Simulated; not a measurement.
# SnSeS seen along its three axes

SnSeS in the trigonal space group P3m1, with a = 3.734 Å and c = 6.105 Å. The picture shows the structure after relaxing cell and atoms with PBEsol.

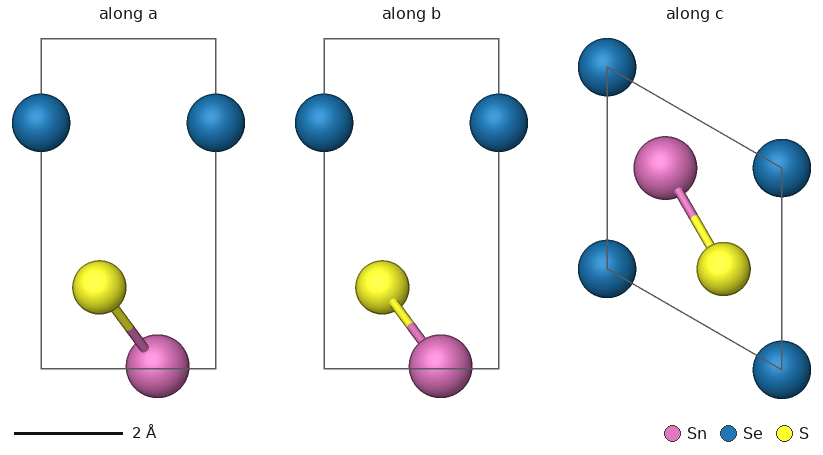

Down c the outline of the cell is a rhombus with angles of 60° and 120°, 3.73 Å on a side. The other two views show the cell's height c = 6.11 Å.

Atoms that lie behind one another merge in such a view: the 6 balls drawn show at 4 places down a, 4 places down b and 6 places down c.

Whether SnSeS takes this structure at room conditions isn't tested here.

Measured cost: 19 s on 4 threads of Arm Neoverse V1, shared host (cell relaxation, PBEsol, SnSeS, 3 atoms, k-mesh 9×9×4, cutoff 420 eV).
